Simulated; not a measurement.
# Collinear magnetic orders of ErB2

Wanted: the moments of ErB2 and the energy of each order that was tried.

Method: PBEsol with U = 6 eV on Er f; plane-wave spin-polarised DFT, collinear, default PAW files, self-consistent single point.

In doubt: a part-filled 4f shell, where there is one, can sit in one of many states, so energies may not be the lowest and differences between runs may mislead.

### Step 1. The starting structure

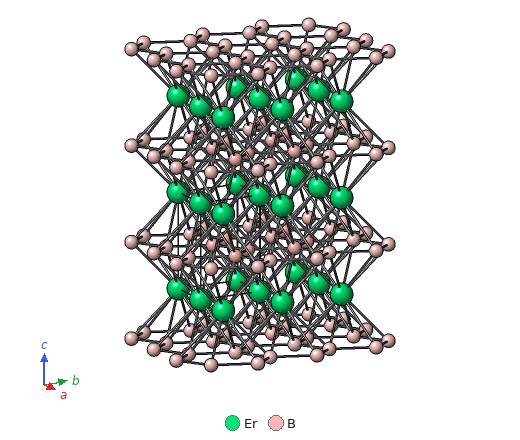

The starting structure, seen slightly off an axis (erbium green, boron pink). 2×2×2 cells are drawn. Some periodic images of atoms are drawn too.

### Step 2. Order 1, typed as ferro +

The first start has every moment pointing the same way.

Input file input.yaml:

```yaml
crystal:
  lattice:
    - [3.28, 0.0, 0.0]
    - [-1.64, 2.8405633244, 0.0]
    - [0.0, 0.0, 3.79]
  atoms:
    - { symbol: Er, position: [0.0, 0.0, 0.0], spin: 3.0 }
    - { symbol: B, position: [0.3333333333, 0.6666666667, 0.5] }
    - { symbol: B, position: [0.6666666667, 0.3333333333, 0.5] }
magnetization:
  spin_polarized: true
kpoints:
  mp_grid: { grid: [12, 12, 10] }
hamiltonian:
  xc: pbesol
  hubbard: { sites: [{ species: Er, l: f, u_eff: 6.0 }] }
scf:
  occupations: { method: fermi_dirac, width: 0.15 }
  lower_state_search: "off"
checkpoint:
  write: ground.run
  compress: false
  write_wavefunctions: false
  write_every: 100000
```

Started as:

```
> dft run input.yaml --threads 2 --pin off --max-ram 5120MiB --backend cpu --events-out ev --progress --plain --runs-dir out
```

Numbers of over 12 decimals in the logs are rounded to 6 here.

The program printed:

```text
Er: projections on atomic orbitals take those of the free atom [Kr 4d10] 4f12 5s2 5p6 5d0 6s2, of charge +0.00 (hamiltonian.pseudopotentials.projection_atoms); the dataset's partial waves leave at most 1.3e-4 of an orbital's norm unspanned inside its sphere
B: projections on atomic orbitals take those of the free atom [He] 2s2 2p1, of charge +0.00 (hamiltonian.pseudopotentials.projection_atoms); the dataset's partial waves leave at most 3.0e-9 of an orbital's norm unspanned inside its sphere
Engine: dft, aarch64-unknown-linux-gnu
Pseudopotentials: kind: paw
Pseudopotential: Er, paw, valence charge 22, recommended cutoff 420 eV (normal), Er.paw
Pseudopotential: B, paw, valence charge 3, recommended cutoff 420 eV (normal), B.paw
Functional definition: PBEsol
  exchange = pbesol_x
  correlation = pbesol_c
Crystal: 3 atoms, lattice volume = 35.312 Å³
Basis set: ecut = 420 eV, 709 PW (Γ)
Bands: 20, of which v1, the nominal top of the filled ones, is band 14 counted from 1 (13 counted from 0)
Symmetry: 24 space group operations
Space group: P6/mmm (ITA 191), of the structure as read, at distance tolerance 3.3e-5 Å
Magnetic group: BNS 191.233 (UNI 1463), of the structure as read, at distance tolerance 3.3e-5 Å
k-points: 114 of 1440
Non-local potential: Er, projectors of the file, l = 0: 3, l = 1: 2, l = 2: 2, l = 3: 3
Non-local potential: B, projectors of the file, l = 0: 2, l = 1: 2, l = 2: 1
PAW form: soft (Blöchl's): semilocal exchange-correlation on the pseudo side does not see the compensation charge
PAW frozen core: Er, regenerated for the run's functional, and the local potential with it (the file was generated under x = pbe(κ = 0.804, μ = 0.219515), c = pbe(β = 0.066725))
PAW frozen core: B, regenerated for the run's functional, and the local potential with it (the file was generated under x = pbe(κ = 0.804, μ = 0.219515), c = pbe(β = 0.066725))
PAW one-centre angular grid: Er, 590 points (default); XC on 64 Gauss nodes
PAW one-centre angular grid: B, 110 points (default); XC on 64 Gauss nodes
Initial density: superposition of atomic densities (chi_scale 0.1, normalization cell, long waves kept (reshape's long-wave potential 0.00 eV rms))
Starting moments: Σ|m| = 3 μB on 1 of 3 sites
Initial wavefunctions: pseudopotential atomic-orbital guess
Functional: x = pbesol(κ = 0.804, μ = 0.123457), c = pbesol(β = 0.046)
SCF iter   1: F=—  HF=-12279.553442 eV  |F-HF|=—  |Δ(HF+E_count)|=         —  Δρ=3.85e-1 (↑3.73e-2 ↓3.85e-1)  dr2=4.70e1  dr2_m=1.24e1  M=4.239 μB ∫|m|=4.475 μB  β_m=1.00  ethr=3.10e-3  ⟨swp⟩=5.4  Hψ=19996  notcnv=0
preconditioner: auto → none  [metal: Δε(μ)=0.001 eV  Ē_g=11.438 eV  σ=0.150 eV  W_gap=0.00  n_scr=8 (ndim 8)  ℏωp=31.9 eV  f_vac=0.000  D(μ)=8.07/eV (n_scr^D=156)  sad-step TF]
SCF iter   2: F=—  HF=-12286.175610 eV  |F-HF|=—  |Δ(HF+E_count)|=    6.62e0  Δρ=6.06e-1 (↑9.58e-2 ↓6.06e-1)  dr2=8.29e1  dr2_m=3.80e1  M=0.149 μB ∫|m|=0.300 μB  β_m=0.30  ethr=3.10e-3  ⟨swp⟩=4.0  Hψ=16313  notcnv=1
SCF iter   3: F=—  HF=-12274.779931 eV  |F-HF|=—  |Δ(HF+E_count)|=    1.14e1  Δρ=7.74e-2 (↑3.84e-2 ↓7.74e-2)  dr2=4.63e0  dr2_m=1.43e-1  M=3.097 μB ∫|m|=3.140 μB  β_m=1.00  ethr=3.10e-3  ⟨swp⟩=4.4  Hψ=15300  notcnv=0  defer=16
SCF iter   4: F=—  HF=-12275.102253 eV  |F-HF|=—  |Δ(HF+E_count)|=   3.22e-1  Δρ=1.49e-1 (↑3.66e-2 ↓1.49e-1)  dr2=4.92e0  dr2_m=2.67e0  M=2.037 μB ∫|m|=2.069 μB  β_m=0.30  ethr=3.10e-3  ⟨swp⟩=3.4  Hψ=11788  notcnv=0  defer=1
SCF iter   5: F=—  HF=-12275.815475 eV  |F-HF|=—  |Δ(HF+E_count)|=   7.13e-1  Δρ=2.22e-2 (↑1.65e-2 ↓2.22e-2)  dr2=4.00e-1  dr2_m=1.72e-2  M=2.750 μB ∫|m|=2.808 μB  β_m=1.00  ethr=3.10e-3  ⟨swp⟩=2.9  Hψ=8109  notcnv=0
SCF iter   6: F=—  HF=-12277.429115 eV  |F-HF|=—  |Δ(HF+E_count)|=    1.61e0  Δρ=1.24e-1 (↑1.43e-2 ↓1.24e-1)  dr2=5.16e0  dr2_m=1.25e0  M=2.041 μB ∫|m|=2.080 μB  β_m=0.30  ethr=1.43e-3  ⟨swp⟩=3.1  Hψ=11394  notcnv=0
SCF iter   7: F=—  HF=-12277.916294 eV  |F-HF|=—  |Δ(HF+E_count)|=   4.87e-1  Δρ=4.66e-2 (↑7.73e-3 ↓4.66e-2)  dr2=7.99e-1  dr2_m=1.30e-1  M=2.320 μB ∫|m|=2.348 μB  β_m=1.00  ethr=1.43e-3  ⟨swp⟩=3.3  Hψ=10656  notcnv=0
SCF iter   8: F=—  HF=-12278.376887 eV  |F-HF|=—  |Δ(HF+E_count)|=   4.61e-1  Δρ=2.14e-2 (↑2.14e-2 ↓4.65e-3)  dr2=1.49e-1  dr2_m=3.42e-2  M=2.425 μB ∫|m|=2.443 μB  β_m=1.00  ethr=1.43e-3  ⟨swp⟩=3.0  Hψ=9296  notcnv=0
SCF iter   9: F=—  HF=-12278.577366 eV  |F-HF|=—  |Δ(HF+E_count)|=   2.00e-1  Δρ=1.32e-2 (↑7.60e-3 ↓1.32e-2)  dr2=7.49e-3  dr2_m=3.37e-2  M=2.538 μB ∫|m|=2.555 μB  β_m=1.00  ethr=5.30e-4  ⟨swp⟩=2.6  Hψ=7598  notcnv=0
SCF iter  10: F=—  HF=-12278.717598 eV  |F-HF|=—  |Δ(HF+E_count)|=   1.40e-1  Δρ=3.48e-2 (↑4.95e-3 ↓3.48e-2)  dr2=4.51e-1  dr2_m=7.87e-2  M=2.357 μB ∫|m|=2.371 μB  β_m=0.30  ethr=2.67e-5  ⟨swp⟩=2.9  Hψ=11836  notcnv=0
[...]
spin-set hold released at iteration 16 (site moments' squared step at or under half its running peak, from the soft ceiling on): the magnetisation degrees of freedom join the quasi-Newton model from the next iteration; the mixer history was flushed
[...]
SCF iter  19: F=—  HF=-12278.810401 eV  |F-HF|=—  |Δ(HF+E_count)|=   1.57e-2  Δρ=1.95e-2 (↑5.95e-3 ↓1.95e-2)  dr2=8.03e-2  dr2_m=5.06e-2  M=2.511 μB ∫|m|=2.524 μB  β_m=0.12  ethr=2.05e-5  ⟨swp⟩=2.4  Hψ=8999  notcnv=0  defer=1  recentre
SCF iter  20: F=—  HF=-12278.798336 eV  |F-HF|=—  |Δ(HF+E_count)|=   1.21e-2  Δρ=9.35e-3 (↑9.35e-3 ↓5.88e-3)  dr2=3.62e-3  dr2_m=1.87e-2  M=2.603 μB ∫|m|=2.618 μB  β_m=0.32  ethr=2.05e-5  ⟨swp⟩=2.0  Hψ=7426  notcnv=0  defer=1
SCF iter  21: F=—  HF=-12278.808935 eV  |F-HF|=—  |Δ(HF+E_count)|=   1.06e-2  Δρ=1.39e-2 (↑1.38e-3 ↓1.39e-2)  dr2=6.11e-2  dr2_m=1.46e-2  M=2.621 μB ∫|m|=2.634 μB  β_m=0.62  ethr=1.29e-5  ⟨swp⟩=3.1  Hψ=9778  notcnv=0  defer=1  recentre
SCF iter  22: F=—  HF=-12278.807257 eV  |F-HF|=—  |Δ(HF+E_count)|=   1.68e-3  Δρ=9.22e-3 (↑8.69e-4 ↓9.22e-3)  dr2=2.57e-2  dr2_m=6.67e-3  M=2.605 μB ∫|m|=2.619 μB  β_m=0.76  ethr=1.29e-5  ⟨swp⟩=2.1  Hψ=9501  notcnv=0  defer=5
SCF iter  23: F=—  HF=-12278.806568 eV  |F-HF|=—  |Δ(HF+E_count)|=   6.89e-4  Δρ=4.91e-3 (↑4.54e-4 ↓4.91e-3)  dr2=7.53e-3  dr2_m=1.86e-3  M=2.595 μB ∫|m|=2.609 μB  β_m=0.88  ethr=1.29e-5  ⟨swp⟩=2.5  Hψ=7535  notcnv=0  defer=6
SCF iter  24: F=—  HF=-12278.806261 eV  |F-HF|=—  |Δ(HF+E_count)|=   3.07e-4  Δρ=1.54e-3 (↑1.38e-4 ↓1.54e-3)  dr2=7.27e-4  dr2_m=1.89e-4  M=2.586 μB ∫|m|=2.599 μB  β_m=0.93  ethr=1.29e-5  ⟨swp⟩=2.2  Hψ=7535  notcnv=0  defer=6
SCF iter  25: F=—  HF=-12278.806228 eV  |F-HF|=—  |Δ(HF+E_count)|=   3.26e-5  Δρ=3.14e-5 (↑1.01e-5 ↓3.14e-5)  dr2=3.50e-7  dr2_m=4.38e-8  M=2.581 μB ∫|m|=2.594 μB  β_m=0.83  ethr=2.60e-6  ⟨swp⟩=2.2  Hψ=7511  notcnv=0  defer=7
SCF iter  26: F=—  HF=-12278.806228 eV  |F-HF|=—  |Δ(HF+E_count)|=   2.09e-8  Δρ=5.90e-6 (↑5.90e-6 ↓4.62e-6)  dr2=3.15e-8  dr2_m=5.44e-10  M=2.581 μB ∫|m|=2.594 μB  β_m=0.89  ethr=3.57e-10  ⟨swp⟩=2.4  Hψ=18086  notcnv=0
SCF iter  27: F=—  HF=-12278.806229 eV  |F-HF|=—  |Δ(HF+E_count)|=   6.26e-8  Δρ=4.92e-5 (↑5.83e-6 ↓4.92e-5)  dr2=7.63e-7  dr2_m=1.75e-7  M=2.581 μB ∫|m|=2.594 μB  β_m=0.62  ethr=1.12e-10  ⟨swp⟩=2.6  Hψ=8219  notcnv=0  defer=5  recentre
SCF iter  28: F=-12278.806228 eV  HF=-12278.806228 eV  |F-HF|=7.16e-8  |Δ(HF+E_count)|=   6.39e-8  Δρ=1.40e-5 (↑1.49e-6 ↓1.40e-5)  dr2=7.34e-8  dr2_m=1.53e-8  M=2.581 μB ∫|m|=2.594 μB  ethr=1.12e-10  ⟨swp⟩=2.2  Hψ=15780  notcnv=0
SCF 1 converged in 28 iterations: F = -12278.806228 eV  dr2 = 7.34e-8
  greatest PAW one-centre occupation: 0.994 electrons in one spin orbital (limit 2), on the Er atom at site 0 (counted from 0), in its partial waves of l = 0
SCF converged after 28 iterations
Magnetization: 2.5812 μB (15.2906 up, 12.7094 down)
Absolute magnetization: 2.5902 μB (∫|ρ↑−ρ↓|, with the PAW one-centre terms)
Spin contamination: 0.0743 ħ² per cell (⟨S²⟩ above its minimum at these occupations)
Per-site moments (μB) at R_I (Å): [(2.521976, 1.105097), (0.00380452, 0.781155), (0.00380452, 0.781155)]
Free energy (F): -12278.806228 eV
Harris-Foulkes:  -12278.806228 eV  (|F-HF|=7.16e-8)
Internal energy: -12278.601160 eV  (E = F + TS)
E sigma→0 (E₀):  -12278.703694 eV
Entropy (-TS):   -0.205069 eV (-68.356 meV/atom)
Fermi energy:    14.320804 eV
--- Per-component energies (eV) ---
  E_band       = 108.914735
  E_kinetic    = 480.862315
  E_local      = -4348.478420  (includes V_loc(G=0)·N_el)
  E_nonlocal   = 693.232693
  E_hartree    = 1880.780430
  E_xc         = -260.767598
  E_vxc        = -307.729315  (∫ρ·V_xc dr)
  E_hubbard    = 1.274155  (on-site DFT+U / exact-exchange correction)
  E_vhub       = -31.836553  (the Hubbard potential's part of the band-sum identity)
  E_paw        = -7165.463912  (= ΣΔE_a)
  E_vpaw       = -138.720037  (= ΣTr[D̂ρ^β])
  E_aug_tail   = -0.000006  (compensation charges beyond the density's cutoff)
  E_ewald      = -3561.038947
  E_core_change = 0.998130  (= ΣΔE_core)
  E_smearing   = -0.205069  (= −TS)
  E_closure    = 0.000000  (closes the sum)
  Σ components = -12278.806228   (vs F -12278.806228, Δ=0.00e0)
Occupation matrices written to <dir>
```

Wall time 12 s (2 threads of Arm Neoverse V2, shared host); peak memory 0.42 GiB; 22 s of CPU time.

Site moment by atom:

```
atom  site moment (μB)
 Er1              2.52
  B2              0.00
  B3              0.00
```

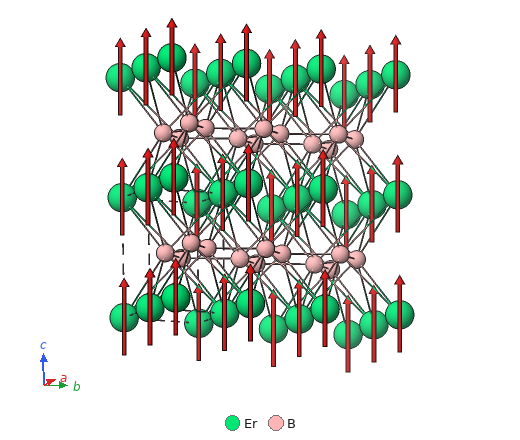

Site moment as arrows, the longest 2.52 μB. Up and down stand for the sign. Arrows give size and sign along the axis of quantisation, drawn up and down the page. 2×3×2 cells are drawn. Some periodic images of atoms are drawn too.

The run ends ferromagnetic, with moments up to 2.52 μB.

### Step 3. Run 2 (antiferro q=(0,1/2,0) +−)

Wavevectors q are in fractions of the reciprocal vectors of the first cell as typed.

Now an order with opposed moments, at the same cutoff and smearing.

This order needs a doubled cell of 6 atoms.

input.yaml, the sections that differ from step 2:

```yaml
crystal:
  lattice:
    - [3.28, 0.0, 0.0]
    - [-3.28, 5.6811266488, 0.0]
    - [0.0, 0.0, 3.79]
  atoms:
    - { symbol: Er, position: [0.0, 0.0, 0.0], spin: 3.0 }
    - { symbol: Er, position: [0.0, 0.5, 0.0], spin: -3.0 }
    - { symbol: B, position: [0.3333333333, 0.3333333334, 0.5] }
    - { symbol: B, position: [0.3333333333, 0.8333333333, 0.5] }
    - { symbol: B, position: [0.6666666667, 0.1666666666, 0.5] }
    - { symbol: B, position: [0.6666666667, 0.6666666666, 0.5] }
kpoints:
  mp_grid: { grid: [12, 6, 10] }
# magnetization, hamiltonian, scf, checkpoint: as in step 2
```

The program printed:

```text
[...]
band count auto-derived: 39, from the close of a first SCF at 38 (N_el = 56.0; filled up to band 28; 38 by the electrons, moments and atoms)
[...]
Crystal: 6 atoms, lattice volume = 70.623 Å³
Basis set: ecut = 420 eV, 1393 PW (Γ)
Bands: 38, of which v1, the nominal top of the filled ones, is band 28 counted from 1 (27 counted from 0)
Symmetry: 8 space group operations
[...]
k-points: 150 of 720
[...]
Starting moments: Σ|m| = 6 μB on 2 of 6 sites
Starting magnetic order: antiferromagnet; a translation exchanges its spin sublattices: spin-degenerate at every k-point
[...]
the translation (0, 0.5, 0) carries every atom to within crystal.symmetry.tolerance of an atom of its element with the starting moment reversed, but both spin channels are solved: the dense FFT box has an odd point count along it
SCF iter   1: F=—  HF=-24559.151925 eV  |F-HF|=—  |Δ(HF+E_count)|=         —  Δρ=2.79e-1 (↑2.79e-1 ↓2.79e-1)  dr2=9.70e1  dr2_m=2.61e1  M=0.000 μB ∫|m|=9.006 μB  β_m=1.00  ethr=3.10e-3  ⟨swp⟩=6.7  Hψ=46853  notcnv=0
[...]
spin=Collinear: Kerker preconditioning applied to the charge; magnetization (m = ρ↑ − ρ↓) channel mixes plain (no charge-response kernel on spin).
SCF iter   2: F=—  HF=-24573.054630 eV  |F-HF|=—  |Δ(HF+E_count)|=    1.39e1  Δρ=4.39e-1 (↑4.39e-1 ↓4.39e-1)  dr2=1.67e2  dr2_m=7.85e1  M=0.000 μB ∫|m|=0.560 μB  β_m=0.30  ethr=3.10e-3  ⟨swp⟩=4.8  Hψ=41485  notcnv=1  defer=2
[...]
SCF iter  65: F=-24559.504410 eV  HF=-24559.504410 eV  |F-HF|=8.01e-9  |Δ(HF+E_count)|=   2.49e-7  Δρ=2.65e-6 (↑2.25e-6 ↓2.65e-6)  dr2=1.75e-8  dr2_m=7.76e-10  M=0.000 μB ∫|m|=6.148 μB  ethr=1.55e-10  ⟨swp⟩=3.4  Hψ=48602  notcnv=0
SCF 1, on 38 bands, converged in 65 iterations: F = -24559.504410 eV; the run's SCF on all bands comes behind
[...]
The result of the SCF on 38 bands, without forces or a stress, told ahead of the SCF on all bands, whose result is the run's:
SCF converged after 65 iterations
Magnetization: 0.0000 μB (28.0000 up, 28.0000 down)
Absolute magnetization: 6.1396 μB (∫|ρ↑−ρ↓|, with the PAW one-centre terms)
[...]
Per-site moments (μB) at R_I (Å): [(3.009295, 1.105097), (-3.009276, 1.105097), (0.0022813, 0.781155), (-0.0022852, 0.781155), (-0.0022852, 0.781155), (0.0022813, 0.781155)]
Free energy (F): -24559.504410 eV
[...]
Internal energy: -24559.358422 eV  (E = F + TS)
E sigma→0 (E₀):  -24559.431416 eV
Entropy (-TS):   -0.145988 eV (-24.331 meV/atom)
Fermi energy:    14.686316 eV
[...]
--- Band table (eV; the first three rows and the last of 300) ---
  k-point 0 ↑: bands = [... 24 lower, 13.5381, 13.8163, 13.9011, 13.9167, 14.0957, 16.1153, 16.2219, 16.8304, ... 6 higher]
  k-point 1 ↑: bands = [... 24 lower, 13.1317, 13.9226, 14.0026, 14.0639, 14.7980, 16.1089, 16.2224, 16.8399, ... 6 higher]
  k-point 2 ↑: bands = [... 24 lower, 13.1723, 13.7504, 14.1990, 14.2492, 15.7809, 16.1673, 16.2245, 16.8868, ... 6 higher]
  k-point 149 ↓: bands = [... 24 lower, 11.6239, 12.9333, 12.9727, 13.8799, 13.9407, 16.3994, 16.4255, 16.7124, ... 6 higher]
Bands: 39, of which v1, the nominal top of the filled ones, is band 28 counted from 1 (27 counted from 0)
[...]
Starting moments: Σ|m| = 6 μB on 2 of 6 sites; this step starts from the density that it was given
[...]
iter 1 solved again at ethr=2.69e-8 eV; its pass at ethr=3.10e-3 eV (dr2=1.51e-5 eV) is discarded
[...]
SCF iter   2: F=-24559.504410 eV  HF=-24559.504410 eV  |F-HF|=3.03e-9  |Δ(HF+E_count)|=   6.24e-7  Δρ=1.90e-6 (↑1.69e-6 ↓1.90e-6)  dr2=1.02e-8  dr2_m=5.09e-10  M=0.000 μB ∫|m|=6.148 μB  ethr=3.53e-11  ⟨swp⟩=9.2  Hψ=59458  notcnv=0
SCF 2 converged in 2 iterations: F = -24559.504410 eV  dr2 = 1.02e-8
SCF converged after 67 iterations (65 of them on 38 bands)
Magnetization: 0.0000 μB (28.0000 up, 28.0000 down)
Absolute magnetization: 6.1396 μB (∫|ρ↑−ρ↓|, with the PAW one-centre terms)
[...]
Per-site moments (μB) at R_I (Å): [(3.009293, 1.105097), (-3.009277, 1.105097), (0.00228161, 0.781155), (-0.0022848, 0.781155), (-0.0022848, 0.781155), (0.00228161, 0.781155)]
Free energy (F): -24559.504410 eV
[...]
Internal energy: -24559.358422 eV  (E = F + TS)
E sigma→0 (E₀):  -24559.431416 eV
Entropy (-TS):   -0.145988 eV (-24.331 meV/atom)
Fermi energy:    14.686312 eV
[...]
--- Band table (eV; the first three rows and the last of 300) ---
  k-point 0 ↑: bands = [... 24 lower, 13.5381, 13.8163, 13.9011, 13.9167, 14.0957, 16.1153, 16.2219, 16.8304, ... 7 higher]
  k-point 1 ↑: bands = [... 24 lower, 13.1317, 13.9226, 14.0026, 14.0639, 14.7980, 16.1088, 16.2224, 16.8399, ... 7 higher]
  k-point 2 ↑: bands = [... 24 lower, 13.1723, 13.7504, 14.1990, 14.2492, 15.7809, 16.1673, 16.2245, 16.8868, ... 7 higher]
  k-point 149 ↓: bands = [... 24 lower, 11.6239, 12.9333, 12.9727, 13.8799, 13.9407, 16.3994, 16.4254, 16.7123, ... 7 higher]
Occupation matrices written to <dir>
```

It took 2.5 min on 2 threads; peak memory 0.95 GiB.

Site moment by atom:

```csv
atom,site moment (μB)
Er1,3.01
Er2,-3.01
B3,0.00
B4,0.00
B5,0.00
B6,0.00
```

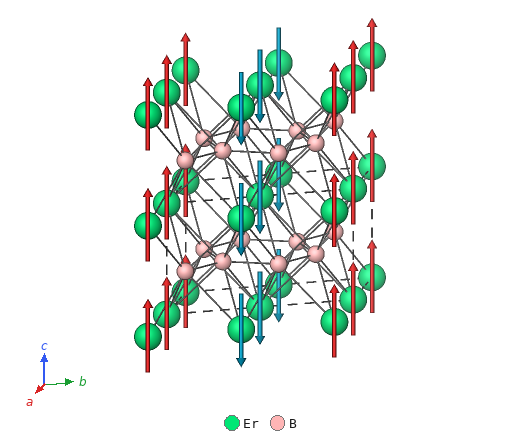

Site moment as arrows, the longest 3.01 μB. Up and down stand for the sign. Arrows give size and sign along the axis of quantisation, drawn up and down the page. The two directions have two colours. 2×1×2 cells are drawn. Some periodic images of atoms are drawn too.

The run ends antiferromagnetic, with moments up to 3.01 μB, 315 meV an atom below the first run in free energy.

### Step 4. Start 3: antiferro q=(0,0,1/2) +−

The density is converged from the given moments; the state reached depends on that start.

The cell is doubled to 6 atoms to hold this order.

This run holds the same structure in another cell (b 6.560 → 3.280 Å, c 3.790 → 7.580 Å).

input.yaml, the sections that differ from step 3:

```yaml
crystal:
  lattice:
    - [3.28, 0.0, 0.0]
    - [-1.64, 2.8405633244, 0.0]
    - [0.0, 0.0, 7.58]
  atoms:
    - { symbol: Er, position: [0.0, 0.0, 0.0], spin: 3.0 }
    - { symbol: Er, position: [0.0, 0.0, 0.5], spin: -3.0 }
    - { symbol: B, position: [0.3333333333, 0.6666666667, 0.25] }
    - { symbol: B, position: [0.3333333333, 0.6666666667, 0.75] }
    - { symbol: B, position: [0.6666666667, 0.3333333333, 0.25] }
    - { symbol: B, position: [0.6666666667, 0.3333333333, 0.75] }
kpoints:
  mp_grid: { grid: [12, 12, 5] }
# magnetization, hamiltonian, scf, checkpoint: as in step 3
```

The program printed:

```text
[...]
Crystal: 6 atoms, lattice volume = 70.623 Å³
Basis set: ecut = 420 eV, 1417 PW (Γ)
Bands: 38, of which v1, the nominal top of the filled ones, is band 28 counted from 1 (27 counted from 0)
Symmetry: 24 space group operations
[...]
k-points: 57 of 720
[...]
Starting moments: Σ|m| = 6 μB on 2 of 6 sites
[...]
k-point 1 ↑: bands = [... 24 lower, 13.9725, 13.9725, 14.9451, 15.1339, 15.1339, 17.7358, 17.7358, 17.9971, ... 7 higher]
  k-point 2 ↑: bands = [... 24 lower, 14.2455, 14.2455, 14.7922, 14.7922, 16.0390, 17.1774, 17.9970, 18.2047, ... 7 higher]
  k-point 56 ↓: bands = [... 24 lower, 13.5447, 13.5447, 13.9211, 13.9211, 14.4053, 14.4053, 18.7149, 19.0532, ... 7 higher]
Occupation matrices written to <dir>
[key lines of the parts left out:]
SCF converged after 33 iterations (31 of them on 38 bands)
Magnetization: 0.0000 μB (28.0000 up, 28.0000 down)
Free energy (F): -24557.605833 eV
Fermi energy:    14.317535 eV
```

Wall time 17 s (2 threads); peak memory 0.54 GiB; 33 s of CPU time.

(Continued in part 2 of 2.)

[Logs and program files are shortened in this print: banners, set-up blocks, solver, clock and traceback lines can be left out without a mark of their own.]

[Logs are printed without paths, hosts, clocks, repeated set-up lines and the standing remarks that a program may print on its own settings, such as how far it seeks lower states.]

[Hosts, paths, dates, database ids (printed as entryN), source tags and the programs' standing remarks are cut or masked in the printed files.]

[Where a cell is said to come from a database of computed structures, the database is the Materials Project.]
